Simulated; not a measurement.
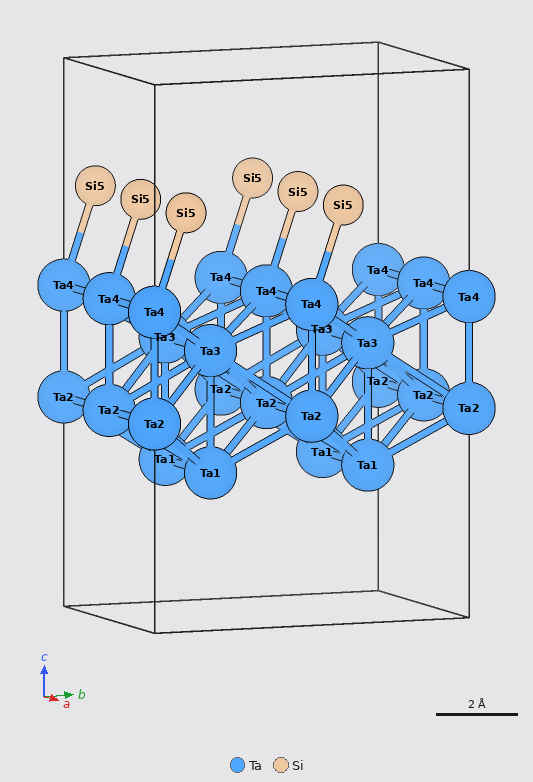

Fig. 1: The input geometry (ball-and-stick view of the 2 × 2 repeat of the cell, with the vacuum cut short, seen slightly off an axis; atoms are numbered from 1 in the order of the input). An atom can appear more than once, as a periodic image. Near neighbours in the periodic cell (some may lie outside the picture): Ta has 7 Ta at 2.99 to 3.06 Å; Ta has 11 Ta at 2.80 to 3.06 Å; Ta has 1 Si at 2.59 Å and 7 Ta at 2.80 to 2.99 Å; Si has 1 Ta at 2.59 Å.

# Geometry relaxation of Ta$_{4}$Si (part 1 of 2)

Ta$_{4}$Si (slab, 5 atoms in the cell), computed with DFT PBE, scalar-relativistic, plane waves, PAW, PAW set soft_1, no spin polarisation.

The structure derives from an entry of the Crystallography Open Database. The input holds or restrains some coordinates. Forces given for the steps count only the free coordinates. Figures and captions count atoms from 1; the log counts them from 0 in places.

**Input file**
```yaml
crystal:
  lattice:
    - [2.986180352, 0.0, 0.0]
    - [0.0, 4.2230967535, 0.0]
    - [0.0, 0.0, 19.7920392286]
  atoms:
    - { symbol: Ta, position: [0.5, 0.5, 0.2021014588] }
    - { symbol: Ta, position: [0.0, 0.0, 0.2775403844] }
    - { symbol: Ta, position: [0.5, 0.5, 0.3568510217] }
    - { symbol: Ta, position: [0.0, 0.0, 0.4189583061] }
    - { symbol: Si, position: [0.0, 0.2, 0.5428317818] }
basis:
  ecutwfc: 420
kpoints:
  mp_grid: { grid: [9, 6, 1] }
hamiltonian:
  xc: pbe
  pseudopotentials: { kind: paw, paw: { folder: soft_1 } }
scf:
  occupations: { method: gaussian, width: 0.1 }
output:
  forces: true
  eigenvalues: true
  write_density: true
  write_potential: true
  elf: true
  volumetric_format: npy
relax:
  adjacent_minimum: "off"
  f_tol: 0.025
  max_steps: 16
  constraints: [{ sites: [0, 1, 2, 3] }, { sites: [4], fix: xy }]
efield:
  axis: 3
  dipole_correction: true
  ramp_width: 0.04
```

Launch command:
```bash
dft run input.yaml --threads 2 --pin off --max-ram 6144MiB --backend cpu --events-out ev --progress --plain --runs-dir out
```

**The program's output**
```
Engine: dft, x86_64-unknown-linux-gnu
Pseudopotentials: kind: paw
Pseudopotential: Ta, paw, valence charge 13, recommended cutoff 420 eV (normal), [file]
Pseudopotential: Si, paw, valence charge 4, recommended cutoff 420 eV (normal), [file]
Functional definition: PBE
  parameter kappa = 0.804
  parameter beta = 0.06672455060314922
  exchange = pbe_x(kappa = kappa, mu = beta*pi^2/3)
  correlation = pbe_c(beta = beta)
Crystal: 5 atoms, lattice volume = 249.596 Å³
Basis set: ecut = 420 eV, 4845 PW (Γ), exchange–correlation on 40×60×270 points (8 copies of the dense FFT grid, shifted against one another)
Bands: 34, of which v1, the nominal top of the filled ones, is band 28 counted from 1 (27 counted from 0)
Symmetry: 2 space group operations
Space group: Pm (ITA 6), of the structure as read, at distance tolerance 6.3e-5 Å
k-points: 20 of 54 (time reversal used)
Non-local potential: Ta, projectors of the file, l = 0: 3, l = 1: 2, l = 2: 2, l = 3: 1
Non-local potential: Si, projectors of the file, l = 0: 2, l = 1: 2, l = 2: 1
PAW form: soft (Blöchl's): semilocal exchange-correlation on the pseudo side does not see the compensation charge
PAW one-centre angular grid: Ta, 590 points (default); XC on 64 Gauss nodes
PAW one-centre angular grid: Si, 110 points (default); XC on 64 Gauss nodes
Initial density: superposition of atomic densities (neutral atoms: chi_scale 0, normalization atom)
Initial wavefunctions: pseudopotential atomic-orbital guess
Functional: x = pbe(κ = 0.804, μ = 0.2195149727645171), c = pbe(β = 0.06672455060314922)
SCF iter   1: F=—  HF=-40366.345891 eV  |F-HF|=—  |Δ(HF+E_count)|=         —  Δρ=3.94e-2  dr2=4.46e1  ethr=3.10e-3  p=-0.000 e·Å  D=-2.83e-7 V/Å  ΔV_dip=0.00 eV  dr2_dipole=4.19e-3  V_vac-E_F(+/−)=6.87/6.87 eV  ⟨swp⟩=9.1  Hψ=3416  notcnv=0
efield: sawtooth ramp at fractional position 0.8525 (placed from the atoms, in the widest stretch of the axis that holds none; the zero of the levels goes with the place), width 0.0400; the density the first Hamiltonian is built on has a dipole p = -0.000 e·Å; the dipole correction subtracts the counter field D = -2.83e-7 V/Å, which shifts the + side's vacuum level by +0.00 eV against the − side's; the planar-averaged density in the ramp window peaks in size at 2.5e-6 e/Å³
preconditioner: auto → LDOS  [metal: Δε(μ)=0.030 eV  Ē_g=3.874 eV  σ=0.100 eV  W_gap=0.17  n_scr=32 (ndim 8)  ℏωp=11.5 eV  f_vac=0.472  D(μ)=7.39/eV (n_scr^D=50)  β→1.0]
SCF iter   2: F=—  HF=-40366.027405 eV  |F-HF|=—  |Δ(HF+E_count)|=   3.18e-1  Δρ=4.13e-2  dr2=7.04e1  ethr=3.10e-3  p=-0.390 e·Å  D=-2.82e-1 V/Å  ΔV_dip=5.59 eV  dr2_dipole=3.91e1  V_vac-E_F(+/−)=5.83/0.24 eV  ⟨swp⟩=8.1  Hψ=2272  notcnv=0  defer=16  recentre
SCF iter   3: F=—  HF=-40363.525354 eV  |F-HF|=—  |Δ(HF+E_count)|=    2.50e0  Δρ=1.75e-2  dr2=9.29e0  ethr=3.10e-3  p=0.002 e·Å  D=1.54e-3 V/Å  ΔV_dip=-0.03 eV  dr2_dipole=1.13e0  V_vac-E_F(+/−)=5.68/5.71 eV  ⟨swp⟩=5.9  Hψ=2004  notcnv=0  defer=14
SCF iter   4: F=—  HF=-40362.919572 eV  |F-HF|=—  |Δ(HF+E_count)|=   6.06e-1  Δρ=3.89e-3  dr2=1.48e-1  ethr=3.10e-3  p=-0.050 e·Å  D=-3.60e-2 V/Å  ΔV_dip=0.71 eV  dr2_dipole=1.69e-2  V_vac-E_F(+/−)=5.16/4.45 eV  ⟨swp⟩=3.7  Hψ=1216  notcnv=0  defer=12
SCF iter   5: F=—  HF=-40362.911317 eV  |F-HF|=—  |Δ(HF+E_count)|=   8.26e-3  Δρ=1.80e-3  dr2=3.85e-2  ethr=2.65e-4  p=-0.077 e·Å  D=-5.60e-2 V/Å  ΔV_dip=1.11 eV  dr2_dipole=4.64e-3  V_vac-E_F(+/−)=5.03/3.92 eV  ⟨swp⟩=2.3  Hψ=1019  notcnv=0  defer=14
SCF iter   6: F=—  HF=-40362.911498 eV  |F-HF|=—  |Δ(HF+E_count)|=   1.81e-4  Δρ=6.83e-4  dr2=2.40e-3  ethr=6.87e-5  p=-0.081 e·Å  D=-5.84e-2 V/Å  ΔV_dip=1.16 eV  dr2_dipole=1.14e-6  V_vac-E_F(+/−)=4.99/3.83 eV  ⟨swp⟩=2.1  Hψ=806  notcnv=0  defer=14
SCF iter   7: F=—  HF=-40362.911326 eV  |F-HF|=—  |Δ(HF+E_count)|=   1.72e-4  Δρ=2.11e-4  dr2=6.46e-4  ethr=4.29e-6  p=-0.084 e·Å  D=-6.09e-2 V/Å  ΔV_dip=1.21 eV  dr2_dipole=2.97e-4  V_vac-E_F(+/−)=4.98/3.77 eV  ⟨swp⟩=2.2  Hψ=995  notcnv=0  defer=14
SCF iter   8: F=—  HF=-40362.911329 eV  |F-HF|=—  |Δ(HF+E_count)|=   3.51e-6  Δρ=7.25e-5  dr2=2.11e-5  ethr=1.15e-6  p=-0.086 e·Å  D=-6.24e-2 V/Å  ΔV_dip=1.24 eV  dr2_dipole=1.24e-6  V_vac-E_F(+/−)=4.97/3.73 eV  ⟨swp⟩=2.2  Hψ=819  notcnv=0  defer=14
SCF iter   9: F=-40362.911330 eV  HF=-40362.911334 eV  |F-HF|=3.77e-6  |Δ(HF+E_count)|=   5.12e-6  Δρ=2.32e-5  dr2=5.33e-6  ethr=2.79e-8  p=-0.087 e·Å  D=-6.29e-2 V/Å  ΔV_dip=1.24 eV  dr2_dipole=7.04e-7  V_vac-E_F(+/−)=4.97/3.72 eV  ⟨swp⟩=25.6  Hψ=7796  notcnv=0
WARN: efield: at this solve's end the planar-averaged density reaches 1.13e-5 e/Å³ inside the ramp window [0.8019, 0.9430] (bound 1e-5 e/Å³); the window's nearer edge stands 5.13 Å from this solve's nearest atom along the axis. Its work functions, free energy, forces, stress, dipole, levels and responses can be off, and this figure does not tell by how much. A short vacuum, a low `basis.ecutwfc` or `basis.ecutrho_ratio` and negative occupations (`scf.occupations.method`) can put density there. See the manual's quickstart, § The vacuum guard
SCF 1 converged in 9 iterations: F = -40362.911330 eV  dr2 = 5.33e-6
  Residual-converged pass: ⟨swp⟩=1.1  Hψ=761  notcnv=0  max |occ|·‖R‖ = 7.0e-9 eV (tolerance 1.0e-8 eV)  dr2=5.33e-6  dr2_onsite=1.36e-8  max |Δocc| = 5.3e-10
  greatest PAW one-centre occupation: 0.999 electrons in one spin orbital (limit 2), on the Ta atom at site 1 (counted from 0), in its partial waves of l = 0
relax step   1: F+E_penalty+E_count = -40362.91133037 eV  Δ(F+E_penalty+E_count) = +0.000e0 eV  max|allowed force component| = 3.491e-1 eV/Å  Δτ_max = 0.0000 Å  (9 SCF iters, dr2 threshold 1.56e-5 eV, accepted)
Initial density: handed on by an earlier stage of this run
Initial wavefunctions: those handed on with the density
iter 1 solved again at ethr=1.63e-4 eV; its pass at ethr=3.10e-3 eV (dr2=9.14e-2 eV) is discarded
SCF iter   1: F=—  HF=-40362.927830 eV  |F-HF|=—  |Δ(HF+E_count)|=         —  Δρ=2.27e-3  dr2=9.90e-2  ethr=1.63e-4  p=-0.087 e·Å  D=-6.29e-2 V/Å  ΔV_dip=1.24 eV  dr2_dipole=3.42e-2  V_vac-E_F(+/−)=4.98/3.74 eV  ⟨swp⟩=1.2  Hψ=1966  notcnv=0  defer=9
efield: sawtooth ramp at fractional position 0.8525 (handed on by an earlier solve), width 0.0400; the density the first Hamiltonian is built on has a dipole p = -0.087 e·Å; the dipole correction subtracts the counter field D = -6.29e-2 V/Å, which shifts the + side's vacuum level by +1.24 eV against the − side's; the planar-averaged density in the ramp window peaks in size at 1.2e-5 e/Å³
preconditioner: auto → LDOS  [metal: Δε(μ)=0.024 eV  Ē_g=3.461 eV  σ=0.100 eV  W_gap=0.14  n_scr=32 (ndim 8)  ℏωp=11.5 eV  f_vac=0.482  D(μ)=7.34/eV (n_scr^D=46)  β→1.0]
SCF iter   2: F=—  HF=-40362.922399 eV  |F-HF|=—  |Δ(HF+E_count)|=   5.43e-3  Δρ=9.64e-4  dr2=3.35e-3  ethr=1.63e-4  p=-0.088 e·Å  D=-6.37e-2 V/Å  ΔV_dip=1.26 eV  dr2_dipole=3.99e-5  V_vac-E_F(+/−)=4.98/3.72 eV  ⟨swp⟩=2.0  Hψ=783  notcnv=0  defer=9
SCF iter   3: F=—  HF=-40362.922209 eV  |F-HF|=—  |Δ(HF+E_count)|=   1.89e-4  Δρ=3.58e-4  dr2=1.78e-3  ethr=5.98e-6  p=-0.089 e·Å  D=-6.43e-2 V/Å  ΔV_dip=1.27 eV  dr2_dipole=2.58e-4  V_vac-E_F(+/−)=4.99/3.72 eV  ⟨swp⟩=3.2  Hψ=1220  notcnv=0  defer=9
SCF iter   4: F=—  HF=-40362.922053 eV  |F-HF|=—  |Δ(HF+E_count)|=   1.56e-4  Δρ=1.45e-4  dr2=3.07e-4  ethr=3.19e-6  p=-0.088 e·Å  D=-6.41e-2 V/Å  ΔV_dip=1.27 eV  dr2_dipole=5.17e-5  V_vac-E_F(+/−)=4.98/3.72 eV  ⟨swp⟩=1.6  Hψ=716  notcnv=0  defer=9
iter 5 did not close the SCF: its close was put off until two iterations running show no level that it waits for move by more than its bar (scf_convergence_deferred on its scf_iter line)
SCF iter   5: F=-40362.922045 eV  HF=-40362.922047 eV  |F-HF|=1.94e-6  |Δ(HF+E_count)|=   5.91e-6  Δρ=2.59e-5  dr2=3.35e-6  ethr=1.36e-8  p=-0.088 e·Å  D=-6.40e-2 V/Å  ΔV_dip=1.27 eV  dr2_dipole=9.10e-7  V_vac-E_F(+/−)=4.98/3.72 eV  ⟨swp⟩=18.2  Hψ=7244  notcnv=0
SCF iter   6: F=-40362.922049 eV  HF=-40362.922049 eV  |F-HF|=2.06e-8  |Δ(HF+E_count)|=   1.18e-6  Δρ=7.26e-6  dr2=2.44e-7  ethr=5.98e-9  p=-0.088 e·Å  D=-6.40e-2 V/Å  ΔV_dip=1.27 eV  dr2_dipole=4.90e-9  V_vac-E_F(+/−)=4.98/3.71 eV  ⟨swp⟩=10.4  Hψ=5645  notcnv=0
WARN: efield: at this solve's end the planar-averaged density reaches 1.12e-5 e/Å³ inside the ramp window [0.8019, 0.9430] (bound 1e-5 e/Å³); the window's nearer edge stands 5.13 Å from this solve's nearest atom along the axis. Its work functions, free energy, forces, stress, dipole, levels and responses can be off, and this figure does not tell by how much. A short vacuum, a low `basis.ecutwfc` or `basis.ecutrho_ratio` and negative occupations (`scf.occupations.method`) can put density there. See the manual's quickstart, § The vacuum guard
SCF 2 converged in 6 iterations: F = -40362.922049 eV  dr2 = 2.44e-7
relax step   2: F+E_penalty+E_count = -40362.92204853 eV  Δ(F+E_penalty+E_count) = -1.072e-2 eV  max|allowed force component| = 8.701e-2 eV/Å  Δτ_max = 0.0760 Å  (6 SCF iters, dr2 threshold 7.62e-6 eV, accepted)
SCF iter   1: F=—  HF=-40362.922862 eV  |F-HF|=—  |Δ(HF+E_count)|=         —  Δρ=4.35e-4  dr2=3.62e-3  ethr=6.15e-5  p=-0.088 e·Å  D=-6.40e-2 V/Å  ΔV_dip=1.27 eV  dr2_dipole=1.23e-3  V_vac-E_F(+/−)=4.98/3.71 eV  ⟨swp⟩=1.9  Hψ=1049  notcnv=0  defer=2
efield: sawtooth ramp at fractional position 0.8525 (handed on by an earlier solve), width 0.0400; the density the first Hamiltonian is built on has a dipole p = -0.088 e·Å; the dipole correction subtracts the counter field D = -6.40e-2 V/Å, which shifts the + side's vacuum level by +1.27 eV against the − side's; the planar-averaged density in the ramp window peaks in size at 1.1e-5 e/Å³
preconditioner: auto → LDOS  [metal: Δε(μ)=0.015 eV  Ē_g=3.455 eV  σ=0.100 eV  W_gap=0.08  n_scr=32 (ndim 8)  ℏωp=11.5 eV  f_vac=0.481  D(μ)=7.49/eV (n_scr^D=50)  β→1.0]
SCF iter   2: F=—  HF=-40362.922701 eV  |F-HF|=—  |Δ(HF+E_count)|=   1.61e-4  Δρ=1.90e-4  dr2=1.30e-4  ethr=6.47e-6  p=-0.088 e·Å  D=-6.38e-2 V/Å  ΔV_dip=1.26 eV  dr2_dipole=1.75e-6  V_vac-E_F(+/−)=4.98/3.72 eV  ⟨swp⟩=1.8  Hψ=916  notcnv=0  defer=2
SCF iter   3: F=—  HF=-40362.922694 eV  |F-HF|=—  |Δ(HF+E_count)|=   7.11e-6  Δρ=7.51e-5  dr2=6.98e-5  ethr=2.32e-7  p=-0.088 e·Å  D=-6.38e-2 V/Å  ΔV_dip=1.26 eV  dr2_dipole=9.86e-6  V_vac-E_F(+/−)=4.98/3.71 eV  ⟨swp⟩=3.2  Hψ=1276  notcnv=0  defer=2
SCF iter   4: F=—  HF=-40362.922637 eV  |F-HF|=—  |Δ(HF+E_count)|=   5.68e-5  Δρ=3.08e-5  dr2=1.32e-5  ethr=1.25e-7  p=-0.088 e·Å  D=-6.38e-2 V/Å  ΔV_dip=1.26 eV  dr2_dipole=2.56e-6  V_vac-E_F(+/−)=4.98/3.72 eV  ⟨swp⟩=1.9  Hψ=767  notcnv=0  defer=2
SCF iter   5: F=—  HF=-40362.922637 eV  |F-HF|=—  |Δ(HF+E_count)|=   5.44e-7  Δρ=6.12e-6  dr2=4.26e-7  ethr=2.36e-8  p=-0.088 e·Å  D=-6.38e-2 V/Å  ΔV_dip=1.26 eV  dr2_dipole=1.07e-7  V_vac-E_F(+/−)=4.98/3.72 eV  ⟨swp⟩=2.0  Hψ=821  notcnv=0  defer=2
SCF iter   6: F=-40362.922637 eV  HF=-40362.922637 eV  |F-HF|=9.87e-9  |Δ(HF+E_count)|=   7.01e-8  Δρ=1.67e-6  dr2=1.48e-8  ethr=1.79e-10  p=-0.088 e·Å  D=-6.38e-2 V/Å  ΔV_dip=1.26 eV  dr2_dipole=1.19e-9  V_vac-E_F(+/−)=4.98/3.72 eV  ⟨swp⟩=14.9  Hψ=5677  notcnv=0
WARN: efield: at this solve's end the planar-averaged density reaches 1.12e-5 e/Å³ inside the ramp window [0.8019, 0.9430] (bound 1e-5 e/Å³); the window's nearer edge stands 5.13 Å from this solve's nearest atom along the axis. Its work functions, free energy, forces, stress, dipole, levels and responses can be off, and this figure does not tell by how much. A short vacuum, a low `basis.ecutwfc` or `basis.ecutrho_ratio` and negative occupations (`scf.occupations.method`) can put density there. See the manual's quickstart, § The vacuum guard
SCF 3 converged in 6 iterations: F = -40362.922637 eV  dr2 = 1.48e-8
relax step   3: F+E_penalty+E_count = -40362.92263659 eV  Δ(F+E_penalty+E_count) = -5.881e-4 eV  max|allowed force component| = 3.417e-3 eV/Å  Δτ_max = 0.0142 Å  (6 SCF iters, accepted)
```

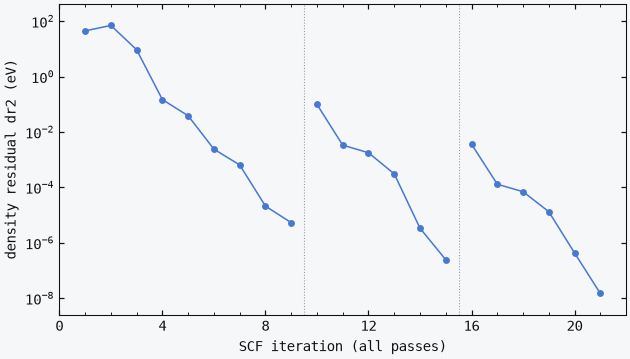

Fig. 2: Convergence of the self-consistent field: density residual dr2 against the SCF iteration. The dotted lines part the SCF passes of the relaxation: geometry steps, rejected trials and re-solves on a re-selected basis. The passes take 9, 6 and 6 iterations.

Timing: the PBE relaxation behind this (5 atoms in its input) took 15 s (wall time) on 2 threads of Intel Xeon 6975P-C (Granite Rapids), with a peak memory of 0.55 GiB. The host was shared with other jobs. The program was a development build.
